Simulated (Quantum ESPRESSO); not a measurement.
The system is SiC, space group F-43m.

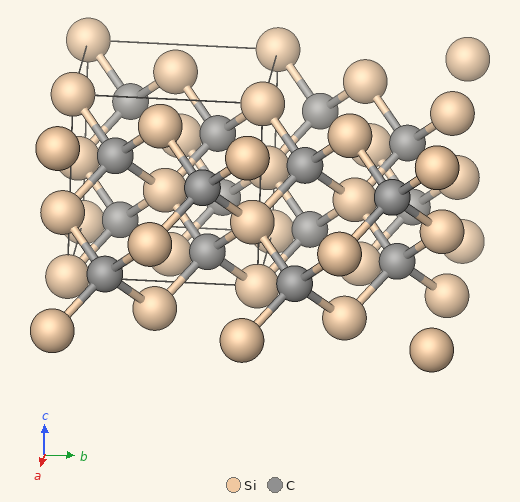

The structure (silicon light orange, carbon grey). Bonds to atoms that aren't drawn are left out. 2×2×1 conventional cells are drawn. Some periodic images of atoms are drawn too.

```
Si C
1.0
     0.00000    2.16412    2.16412
     2.16412    0.00000    2.16412
     2.16412    2.16412    0.00000
Si C
1 1
Direct
  0.00000 0.00000 0.00000
  0.25000 0.25000 0.25000
```

Computed with Quantum ESPRESSO 7.5: DFT LDA, scalar-relativistic, plane waves, GBRV ultrasoft pseudopotentials. Run with cutoff 45 Ry, 12×12×12 k-mesh, fixed occupations, response threshold 1.00e-18, field response on, q point (0, 0, 0).

Question: Predict the Born charge (rows field, columns displacement), before the sum rule.

Neutrality makes the Born charges add up to zero. The most electronegative element, C, alone carries negative charge. Mean Born charge (rows field, columns displacement), before the sum rule: Si1 2.73, C2 -2.73 e.

Born charge (rows field, columns displacement), before the sum rule (e), principal values of the symmetric part by kind of site:

```
atom  atoms with these values    low  middle   high   mean
 Si1                        1   2.73    2.73   2.73   2.73
  C2                        1  -2.73   -2.73  -2.73  -2.73
```

In full for Si1:

```
2.73 0.00 0.00
0.00 2.73 0.00
0.00 0.00 2.73
```

Measured cost of this study's runs, whether or not they are used above (LDA, SiC, cutoff 45 Ry), on shared hosts:

| program | run | atoms | k-mesh | supercell | hardware | runs | wall time |
| --- | --- | --- | --- | --- | --- | --- | --- |
| Quantum ESPRESSO's pw.x | SCF | 2 | 8×8×8 | – | 8 MPI ranks of Arm Neoverse V1 | 1 | 1.4 s |
| Quantum ESPRESSO's pw.x | cell relaxation | 2 | 10×10×10 | – | 8 MPI ranks of Arm Neoverse V1 | 1 | 4 s |
| Quantum ESPRESSO's pw.x | SCF | 2 | 12×12×12 | – | 8 MPI ranks of Arm Neoverse V1 | 6 | 1.9 to 2 s each |
| Quantum ESPRESSO's ph.x | phonons by linear response | 2 | 12×12×12 | – | 8 MPI ranks of Arm Neoverse V1 | 6 | 14 to 15 s each |
| Quantum ESPRESSO's pw.x | SCF | 54 in the unit cell | 3×3×3 | 3×3×3 | 4 MPI ranks of Arm Neoverse V1 | 7 | 10 to 12 min each |

Each time is that of one step. Some steps read the files of earlier runs, which need not all be listed here.

[Logs are printed without paths, hosts, clocks, repeated set-up lines and the standing remarks that a program may print on its own settings, such as how far it seeks lower states.]

[Hosts, paths, dates, database ids (printed as entryN), source tags and the programs' standing remarks are cut or masked in the printed files.]

[A step with changed settings may run another functional than the one named; its input shows which.]
